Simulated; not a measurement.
# C₇H₁₀F₃InO₂: single points with varied inputs

How do the results and run time of C₇H₁₀F₃InO₂ respond when the settings are drawn wide?

Program: an electronic-structure code, Gaussian basis. Level of theory: the settings change from run to run. These are calculated values, not measurements.

### 1 The relaxed structure

The geometry comes from an earlier relaxation with PBE0-D4 in a triple-zeta def2 set; it is a stationary point, not always the lowest conformer. In takes a core potential in def2 sets; no spin-orbit term is included.

SMILES `CC1=CC(C(F)(F)F)=[O+][In-]([CH3])([CH3])[O]1`, 23 atoms, charge 0, spin multiplicity 1.

Atoms are counted from 1 here; the program's logs count them from 0.

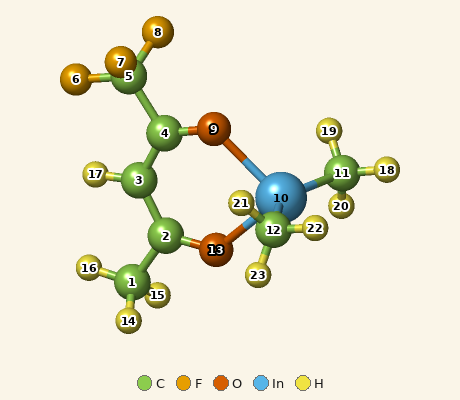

The geometry (carbon green, fluorine amber, oxygen orange, indium blue, hydrogen yellow); atoms are numbered from 1 in the order of the file.

### 2 B97/def2-mTZVP

This run has atoms shaken by 0.15 Å, the search for lower states set to off.

The input, in.yaml:

```yaml
crystal:
  periodic: [false, false, false]
  atoms:
    - {symbol: C, position_ang: [-1.312517, -2.772586, 0.598239]}
    - {symbol: C, position_ang: [-0.575766, -1.537957, 0.436027]}
    - {symbol: C, position_ang: [-1.694187, -0.677877, -0.043044]}
    - {symbol: C, position_ang: [-1.423494, 0.561605, -0.456915]}
    - {symbol: C, position_ang: [-2.568107, 1.871276, -0.675853]}
    - {symbol: F, position_ang: [-3.577501, 1.142162, -0.726761]}
    - {symbol: F, position_ang: [-2.529923, 2.820327, -0.023991]}
    - {symbol: F, position_ang: [-2.293600, 2.318879, -1.811544]}
    - {symbol: O, position_ang: [-0.181433, 1.609612, -0.141268]}
    - {symbol: In, position_ang: [1.719928, 0.638649, 0.285075]}
    - {symbol: C, position_ang: [2.297128, 0.165947, -2.326378]}
    - {symbol: C, position_ang: [2.134544, 1.310374, 2.074591]}
    - {symbol: O, position_ang: [0.563207, -1.407258, 0.283552]}
    - {symbol: H, position_ang: [-0.597971, -3.108155, 1.677297]}
    - {symbol: H, position_ang: [-0.640433, -3.403298, 0.121693]}
    - {symbol: H, position_ang: [-2.173344, -3.004328, 0.781702]}
    - {symbol: H, position_ang: [-2.677751, -0.899024, -0.328172]}
    - {symbol: H, position_ang: [3.596691, 0.688359, -2.245929]}
    - {symbol: H, position_ang: [1.788831, 0.523611, -2.638921]}
    - {symbol: H, position_ang: [2.798939, -0.813990, -2.081843]}
    - {symbol: H, position_ang: [1.565367, 2.130897, 2.296186]}
    - {symbol: H, position_ang: [3.116383, 1.575762, 1.959606]}
    - {symbol: H, position_ang: [2.443599, 0.316739, 2.352614]}
basis:
  gaussian: {orbitals: def2-mTZVP}
hamiltonian: {xc: {name: B97}}
scf: {lower_state_search: off}
output: {forces: true}
```

Started as:

```bash
dft run in.yaml --threads 11 --pin off --events-out ev --progress --plain --max-ram 120832MiB --backend cuda --devices 0, --max-vram 75GiB
```

Log, cut to the lines that bear on the results:

```text
Functional definition: B97
  name "B97"
  cite "Becke, J. Chem. Phys. 107, 8554 (1997) doi:10.1063/1.475007"
[...]
      + integral(e_c_pw_opposite_spin*poly(b97_u_opposite, cos0, cos1, cos2))
[...]
2878 factors; integrals over basis functions are off by at most 1.2e-3 eV
[...]
mean field -24823.62724000 eV, -912.2514750110 hartree, gradient 6.6e-6 eV, S^2 0.000000; 0 other end points of the search recorded, 0 dependent functions left out
[...]
reference -24823.62728702 eV, -912.2514767389 hartree; 58, 58 occupied and 246, 246 virtual orbitals, 2878 factors
Total energy: -24823.62728702 eV, -912.2514767389 hartree
Atom 0 at    -1.312517    -2.772586     0.598239 Å, force    14.329077    -0.610955     4.318380 eV/Å
Atom 1 at    -0.575766    -1.537957     0.436027 Å, force   -11.161952     0.138483    -2.501812 eV/Å
Atom 2 at    -1.694187    -0.677877    -0.043044 Å, force     3.193920     3.125723    -0.442691 eV/Å
Atom 3 at    -1.423494     0.561605    -0.456915 Å, force     3.098368     8.853257     2.866559 eV/Å
Atom 4 at    -2.568107     1.871276    -0.675853 Å, force     6.695544   -11.764877    -4.933828 eV/Å
Atom 5 at    -3.577501     1.142162    -0.726761 Å, force    -7.302355    -1.930519     0.483888 eV/Å
Atom 6 at    -2.529923     2.820327    -0.023991 Å, force    -0.808992     9.469819    10.657933 eV/Å
Atom 7 at    -2.293600     2.318879    -1.811544 Å, force     0.998947     1.347928    -7.736776 eV/Å
Atom 8 at    -0.181433     1.609612    -0.141268 Å, force    -2.929248    -4.666201    -0.924155 eV/Å
Atom 9 at     1.719928     0.638649     0.285075 Å, force    -1.606926    -0.398896    -7.008206 eV/Å
Atom 10 at     2.297128     0.165947    -2.326378 Å, force    42.315317   -24.229125    26.823742 eV/Å
Atom 11 at     2.134544     1.310374     2.074591 Å, force     2.378868    -1.840328     0.372132 eV/Å
Atom 12 at     0.563207    -1.407258     0.283552 Å, force     7.114246     0.755987     0.580831 eV/Å
Atom 13 at    -0.597971    -3.108155     1.677297 Å, force    -2.336137     0.360728    -1.782547 eV/Å
Atom 14 at    -0.640433    -3.403298     0.121693 Å, force     0.205476    -2.305309    -1.983586 eV/Å
Atom 15 at    -2.173344    -3.004328     0.781702 Å, force    -9.826396    -1.742953     1.440686 eV/Å
Atom 16 at    -2.677751    -0.899024    -0.328172 Å, force    -1.298285    -1.489793     0.388409 eV/Å
Atom 17 at     3.596691     0.688359    -2.245929 Å, force    -4.182804    -0.411003    -0.781767 eV/Å
Atom 18 at     1.788831     0.523611    -2.638921 Å, force   -35.750598    24.306989   -22.682788 eV/Å
Atom 19 at     2.798939    -0.813990    -2.081843 Å, force    -2.390705     0.478857    -1.362692 eV/Å
Atom 20 at     1.565367     2.130897     2.296186 Å, force    -1.983238     1.106439     1.803693 eV/Å
Atom 21 at     3.116383     1.575762     1.959606 Å, force     2.763956     1.975509    -0.307537 eV/Å
Atom 22 at     2.443599     0.316739     2.352614 Å, force    -1.516080    -0.529761     2.712133 eV/Å
Dipole moment:    -0.120697    -0.723275     0.640716 e Å
Checks for a lower state left out: stability, starts, cluster_reference, orbital_swaps, neighbouring_geometries, increment
```

Wall time 2.4 s (1 × H100 with 11 threads of AMD EPYC 7R13, shared host).

Largest force 55.652 eV/Å, dipole 4.68 D.

### 3 wB97X-V/def2-SVPD

This run has atoms shaken by 0.08 Å, high accuracy, the search for lower states set to full.

The input, in.yaml:

```yaml
crystal:
  periodic: [false, false, false]
  atoms:
    - {symbol: C, position_ang: [-1.132028, -2.903172, 0.811814]}
    - {symbol: C, position_ang: [-0.880798, -1.337825, 0.443804]}
    - {symbol: C, position_ang: [-1.578963, -0.544935, 0.082924]}
    - {symbol: C, position_ang: [-1.221638, 0.847477, -0.358998]}
    - {symbol: C, position_ang: [-2.489541, 1.800761, -0.685185]}
    - {symbol: F, position_ang: [-3.672465, 1.232674, -0.601527]}
    - {symbol: F, position_ang: [-2.615871, 2.791654, 0.152641]}
    - {symbol: F, position_ang: [-2.430850, 2.321446, -1.871842]}
    - {symbol: O, position_ang: [-0.262003, 1.377599, -0.330106]}
    - {symbol: In, position_ang: [1.755532, 0.528576, -0.113869]}
    - {symbol: C, position_ang: [2.558368, 0.164027, -2.061155]}
    - {symbol: C, position_ang: [2.250178, 1.227622, 1.859324]}
    - {symbol: O, position_ang: [0.629274, -1.318970, 0.361071]}
    - {symbol: H, position_ang: [-0.581303, -2.998167, 1.764995]}
    - {symbol: H, position_ang: [-0.535600, -3.449041, 0.148913]}
    - {symbol: H, position_ang: [-2.105340, -2.920306, 0.662213]}
    - {symbol: H, position_ang: [-2.762304, -0.938715, 0.072603]}
    - {symbol: H, position_ang: [3.575779, 0.560718, -2.092608]}
    - {symbol: H, position_ang: [1.780962, 0.746003, -2.648175]}
    - {symbol: H, position_ang: [2.535526, -0.940376, -2.228138]}
    - {symbol: H, position_ang: [1.597056, 1.986358, 2.148315]}
    - {symbol: H, position_ang: [3.209962, 1.613171, 1.880180]}
    - {symbol: H, position_ang: [2.277400, 0.453641, 2.637653]}
basis:
  gaussian: {orbitals: def2-SVPD}
hamiltonian: {xc: {name: wB97X-V}}
accuracy: high
scf: {lower_state_search: full}
output: {forces: true}
```

Same command.

Log, cut to the lines that bear on the results:

```text
Functional definition: wB97X-V
  name "wB97X-V"
  cite "Mardirossian & Head-Gordon, Phys. Chem. Chem. Phys. 16, 9904 (2014) doi:10.1039/C3CP54374A"
  cite "Becke, J. Chem. Phys. 107, 8554 (1997) doi:10.1063/1.475007"
  cite "Vydrov & Van Voorhis, J. Chem. Phys. 133, 244103 (2010) doi:10.1063/1.3521275"
[...]
      + integral(e_c_pw_opposite_spin*poly(b97_u_opposite, cos0, cos1)) + vv10(b, c)
7589 factors; integrals over basis functions are off by at most 1.4e-8 eV
1163 factors; integrals over basis functions are off by at most 2.3e-9 eV
[...]
mean field -24815.00543002 eV, -911.9346293383 hartree, gradient 8.9e-8 eV, S^2 0.000000; 0 other end points of the search recorded, 0 dependent functions left out
[...]
reference -24815.00542960 eV, -911.9346293232 hartree; 58, 58 occupied and 309, 309 virtual orbitals, 7589 factors
Total energy: -24815.00542960 eV, -911.9346293232 hartree
[...]
Atom 13 at    -0.581303    -2.998167     1.764995 Å, force    -1.156127    -0.307193     0.290305 eV/Å
Atom 14 at    -0.535600    -3.449041     0.148913 Å, force     0.740135    -0.983967    -1.674088 eV/Å
Atom 15 at    -2.105340    -2.920306     0.662213 Å, force    -5.373306    -1.571331     0.201208 eV/Å
Atom 16 at    -2.762304    -0.938715     0.072603 Å, force     2.949771     1.887707    -0.171625 eV/Å
Atom 17 at     3.575779     0.560718    -2.092608 Å, force     0.050458     0.179825    -0.479771 eV/Å
Atom 18 at     1.780962     0.746003    -2.648175 Å, force     1.180182    -0.737022    -0.203492 eV/Å
Atom 19 at     2.535526    -0.940376    -2.228138 Å, force    -0.131916     0.721572    -0.111382 eV/Å
Atom 20 at     1.597056     1.986358     2.148315 Å, force    -1.527035     1.643709     0.732706 eV/Å
Atom 21 at     3.209962     1.613171     1.880180 Å, force     2.510315     1.245226    -0.109647 eV/Å
Atom 22 at     2.277400     0.453641     2.637653 Å, force    -0.451373    -0.339808    -0.210657 eV/Å
Dipole moment:     0.031203     0.086043    -0.104689 e Å
```

Wall time 9.5 s (1 × H100 with 11 threads of AMD EPYC 7R13, shared host); peak host memory 2.1 GiB.

Largest force 32.307 eV/Å, dipole 0.67 D.

### 4 B2PLYP/def2-SVPD

Set apart from the defaults: a grid of angular degree 23, finite nuclei.

The input, in.yaml:

```yaml
crystal:
  periodic: [false, false, false]
  atoms:
    - {symbol: C, position_ang: [-1.111867, -2.842775, 0.724160]}
    - {symbol: C, position_ang: [-0.640088, -1.464803, 0.371103]}
    - {symbol: C, position_ang: [-1.602692, -0.492592, 0.027389]}
    - {symbol: C, position_ang: [-1.320409, 0.816730, -0.321208]}
    - {symbol: C, position_ang: [-2.499002, 1.743537, -0.667158]}
    - {symbol: F, position_ang: [-3.688052, 1.141401, -0.584655]}
    - {symbol: F, position_ang: [-2.517920, 2.789100, 0.160943]}
    - {symbol: F, position_ang: [-2.367055, 2.206979, -1.911035]}
    - {symbol: O, position_ang: [-0.212755, 1.404289, -0.406464]}
    - {symbol: In, position_ang: [1.757731, 0.529007, -0.025580]}
    - {symbol: C, position_ang: [2.525065, 0.160930, -1.980749]}
    - {symbol: C, position_ang: [2.265109, 1.258440, 1.912740]}
    - {symbol: O, position_ang: [0.603405, -1.283859, 0.409291]}
    - {symbol: H, position_ang: [-0.750100, -3.096109, 1.723310]}
    - {symbol: H, position_ang: [-0.662736, -3.557857, 0.030612]}
    - {symbol: H, position_ang: [-2.195648, -2.938232, 0.692590]}
    - {symbol: H, position_ang: [-2.638792, -0.792624, 0.038123]}
    - {symbol: H, position_ang: [3.504360, 0.614919, -2.130808]}
    - {symbol: H, position_ang: [1.827573, 0.568979, -2.713461]}
    - {symbol: H, position_ang: [2.607105, -0.915945, -2.135754]}
    - {symbol: H, position_ang: [1.490656, 1.953470, 2.239804]}
    - {symbol: H, position_ang: [3.227820, 1.769079, 1.921200]}
    - {symbol: H, position_ang: [2.303092, 0.420937, 2.611006]}
basis:
  gaussian: {orbitals: def2-SVPD, final_grid: {core_spheres: 8, valence_spheres: 7, degree: 23}, nuclear_model: gaussian}
hamiltonian: {xc: {name: B2PLYP}}
output: {forces: true}
```

Same command.

Log, cut to the lines that bear on the results:

```text
Functional definition: B2PLYP
  name "B2PLYP"
  cite "Grimme, J. Chem. Phys. 124, 034108 (2006) doi:10.1063/1.2148954"
  cite "Becke, Phys. Rev. A 38, 3098 (1988) doi:10.1103/PhysRevA.38.3098"
  cite "Lee, Yang & Parr, Phys. Rev. B 37, 785 (1988) doi:10.1103/PhysRevB.37.785"
[...]
3737 factors; integrals over basis functions are off by at most 1.1e-3 eV
[...]
mean field -24785.39815154 eV, -910.8465819229 hartree, gradient 5.6e-6 eV, S^2 0.000000; 0 other end points of the search recorded, 0 dependent functions left out
16 core orbitals not correlated: weight in the atoms' cores, before any rotation towards them, 1.000 or more for the frozen orbitals, at most 0.000 for the correlated occupied ones
reference -24785.39841006 eV, -910.8465914234 hartree; 42, 42 occupied and 309, 309 virtual orbitals, 3737 factors
second order -68.53042925 eV of doubles, -0.00000000 eV of singles
[...]
Atom 13 at    -0.750100    -3.096109     1.723310 Å, force     0.059089    -0.044001     0.186957 eV/Å
Atom 14 at    -0.662736    -3.557857     0.030612 Å, force     0.076083    -0.131700    -0.129910 eV/Å
Atom 15 at    -2.195648    -2.938232     0.692590 Å, force    -0.201967    -0.027506    -0.002026 eV/Å
Atom 16 at    -2.638792    -0.792624     0.038123 Å, force    -0.211472    -0.051058    -0.001470 eV/Å
Atom 17 at     3.504360     0.614919    -2.130808 Å, force     0.225471     0.090575    -0.070000 eV/Å
Atom 18 at     1.827573     0.568979    -2.713461 Å, force    -0.141969     0.079224    -0.177324 eV/Å
Atom 19 at     2.607105    -0.915945    -2.135754 Å, force     0.027514    -0.237090    -0.057346 eV/Å
Atom 20 at     1.490656     1.953470     2.239804 Å, force    -0.161904     0.152731     0.092041 eV/Å
Atom 21 at     3.227820     1.769079     1.921200 Å, force     0.216900     0.124050     0.039254 eV/Å
Atom 22 at     2.303092     0.420937     2.611006 Å, force     0.014555    -0.171669     0.175216 eV/Å
Dipole moment:     0.244693    -0.564107     0.174693 e Å
```

Run time: 4.2 s. Hardware: 1 × H100 with 11 threads of AMD EPYC 7R13, shared host; peak host memory 3.5 GiB.

Largest force 0.587 eV/Å, dipole 3.07 D.

### 5 B3LYP5/ANO-RCC-VTZP

Options: a point charge of -1.00 e beside it.

in.yaml, as its differences from that of step 4:

```diff
@@ -27,4 +27,4 @@
 basis:
-  gaussian: {orbitals: def2-SVPD, final_grid: {core_spheres: 8, valence_spheres: 7, degree: 23}, nuclear_model: gaussian}
-hamiltonian: {xc: {name: B2PLYP}}
+  gaussian: {orbitals: ANO-RCC-VTZP, point_charges: [{charge: -1.00, position_ang: [6.727, -0.982, 0.961]}]}
+hamiltonian: {xc: {name: B3LYP5}}
 output: {forces: true}
```

The command is unchanged.

Log, cut to the lines that bear on the results:

```text
Functional definition: B3LYP5
  name "B3LYP5"
  cite "Stephens, Devlin, Chabalowski & Frisch, J. Phys. Chem. 98, 11623 (1994) doi:10.1021/j100096a001"
  cite "Becke, Phys. Rev. A 38, 3098 (1988) doi:10.1103/PhysRevA.38.3098"
  cite "Lee, Yang & Parr, Phys. Rev. B 37, 785 (1988) doi:10.1103/PhysRevB.37.785"
  cite "Vosko, Wilk & Nusair, Can. J. Phys. 58, 1200 (1980) doi:10.1139/p80-159"
[...]
3861 factors; their error is unknown
[...]
mean field -179705.44418230 eV, -6604.0532649746 hartree, gradient 5.5e-5 eV, S^2 0.000000; 0 other end points of the search recorded, 0 dependent functions left out
[...]
reference -179705.44468511 eV, -6604.0532834524 hartree; 72, 72 occupied and 496, 496 virtual orbitals, 3861 factors
Total energy: -179705.44468511 eV, -6604.0532834524 hartree
Relativity: scalar
[...]
Atom 13 at    -0.750100    -3.096109     1.723310 Å, force    -0.016468    -0.007335    -0.050647 eV/Å
Atom 14 at    -0.662736    -3.557857     0.030612 Å, force    -0.020886     0.017812     0.047262 eV/Å
Atom 15 at    -2.195648    -2.938232     0.692590 Å, force     0.031736    -0.020051     0.008631 eV/Å
Atom 16 at    -2.638792    -0.792624     0.038123 Å, force     0.084743     0.012260     0.001619 eV/Å
Atom 17 at     3.504360     0.614919    -2.130808 Å, force    -0.055804    -0.073475     0.099911 eV/Å
Atom 18 at     1.827573     0.568979    -2.713461 Å, force     0.019953    -0.023666    -0.026861 eV/Å
Atom 19 at     2.607105    -0.915945    -2.135754 Å, force     0.039613     0.074521     0.037807 eV/Å
Atom 20 at     1.490656     1.953470     2.239804 Å, force     0.009818    -0.004498     0.031980 eV/Å
Atom 21 at     3.227820     1.769079     1.921200 Å, force    -0.041621    -0.129482    -0.051416 eV/Å
Atom 22 at     2.303092     0.420937     2.611006 Å, force     0.054784     0.046338    -0.075881 eV/Å
Dipole moment:     0.641376    -0.615750     0.233074 e Å
```

Wall time 8 s (1 × H100 with 11 threads of AMD EPYC 7R13, shared host); peak host memory 2.5 GiB.

Largest force 1.008 eV/Å, dipole 4.41 D.

### 6 wPBEh/def2-TZVPP

This run has charge +1, multiplicity 2, atoms shaken by 0.15 Å, the search for lower states set to off.

The input, in.yaml:

```yaml
crystal:
  periodic: [false, false, false]
  atoms:
    - {symbol: C, position_ang: [-1.141599, -2.945231, 0.899331]}
    - {symbol: C, position_ang: [-0.647794, -1.533967, 0.388970]}
    - {symbol: C, position_ang: [-1.595864, -0.295342, -0.091141]}
    - {symbol: C, position_ang: [-1.188789, 0.832118, -0.420132]}
    - {symbol: C, position_ang: [-2.292699, 2.158582, -0.908438]}
    - {symbol: F, position_ang: [-3.276059, 0.976785, -0.696447]}
    - {symbol: F, position_ang: [-2.424885, 2.578322, -0.022077]}
    - {symbol: F, position_ang: [-2.241908, 2.277971, -1.694837]}
    - {symbol: O, position_ang: [-0.351416, 1.341077, -0.514082]}
    - {symbol: In, position_ang: [1.639791, 0.473547, -0.139681]}
    - {symbol: C, position_ang: [2.367820, 0.029408, -1.794999]}
    - {symbol: C, position_ang: [2.210186, 1.280586, 1.585670]}
    - {symbol: O, position_ang: [0.601181, -1.525580, 0.460998]}
    - {symbol: H, position_ang: [-0.410247, -3.007405, 1.629122]}
    - {symbol: H, position_ang: [-0.946515, -3.548482, 0.062509]}
    - {symbol: H, position_ang: [-2.007341, -2.981032, 0.672028]}
    - {symbol: H, position_ang: [-2.699427, -0.846678, 0.205199]}
    - {symbol: H, position_ang: [3.244055, 0.602370, -2.361739]}
    - {symbol: H, position_ang: [1.763986, 0.638055, -2.744094]}
    - {symbol: H, position_ang: [2.603194, -0.975366, -2.296624]}
    - {symbol: H, position_ang: [1.271639, 1.897469, 2.239450]}
    - {symbol: H, position_ang: [3.356828, 1.835974, 1.836026]}
    - {symbol: H, position_ang: [2.281409, 0.614280, 2.577743]}
basis:
  gaussian: {orbitals: def2-TZVPP}
total_charge: 1
magnetization: {spin_polarized: true, initial_magnetization: 1}
hamiltonian: {xc: {name: wPBEh}}
scf: {lower_state_search: off}
output: {forces: true}
```

Launched as before.

Log, cut to the lines that bear on the results:

```text
Functional definition: wPBEh
  name "wPBEh"
  cite "Heyd, Scuseria & Ernzerhof, J. Chem. Phys. 118, 8207 (2003) doi:10.1063/1.1564060"
  cite "Krukau, Vydrov, Izmaylov & Scuseria, J. Chem. Phys. 125, 224106 (2006) doi:10.1063/1.2404663"
  cite "Heyd & Scuseria, J. Chem. Phys. 120, 7274 (2004) doi:10.1063/1.1668634"
  cite "Ernzerhof & Perdew, J. Chem. Phys. 109, 3313 (1998) doi:10.1063/1.476928"
  cite "Perdew, Burke & Ernzerhof, Phys. Rev. Lett. 77, 3865 (1996) doi:10.1103/PhysRevLett.77.3865"
  parent pbe
[...]
3101 factors; their error is unknown
189 factors; integrals over basis functions are off by at most 2.9e-7 eV
[...]
mean field -24781.19876303 eV, -910.6922572417 hartree, gradient 6.4e-6 eV, S^2 0.752672; 0 other end points of the search recorded, 0 dependent functions left out
[...]
Atom 15 at    -2.007341    -2.981032     0.672028 Å, force   -12.316805    -0.587045     0.337536 eV/Å
Atom 16 at    -2.699427    -0.846678     0.205199 Å, force     3.332642     2.566430    -1.462683 eV/Å
Atom 17 at     3.244055     0.602370    -2.361739 Å, force    -0.686853    -0.783744     2.450247 eV/Å
Atom 18 at     1.763986     0.638055    -2.744094 Å, force     0.368687    -2.009857     2.461888 eV/Å
Atom 19 at     2.603194    -0.975366    -2.296624 Å, force    -0.972990     1.043062     1.285533 eV/Å
Atom 20 at     1.271639     1.897469     2.239450 Å, force     2.770581    -0.842732    -2.402778 eV/Å
Atom 21 at     3.356828     1.835974     1.836026 Å, force    -3.694956    -1.115045    -1.419088 eV/Å
Atom 22 at     2.281409     0.614280     2.577743 Å, force    -0.055756     0.197006    -2.561313 eV/Å
Dipole moment:    -0.657415     0.940811    -0.538014 e Å
Checks for a lower state left out: stability, starts, cluster_reference, orbital_swaps, neighbouring_geometries, increment
```

Wall time 3.8 s (1 × H100 with 11 threads of AMD EPYC 7R13, shared host); peak host memory 1.6 GiB.

Largest force 156.067 eV/Å, ⟨S²⟩ 0.753.

(Continued in part 2 of 2.)
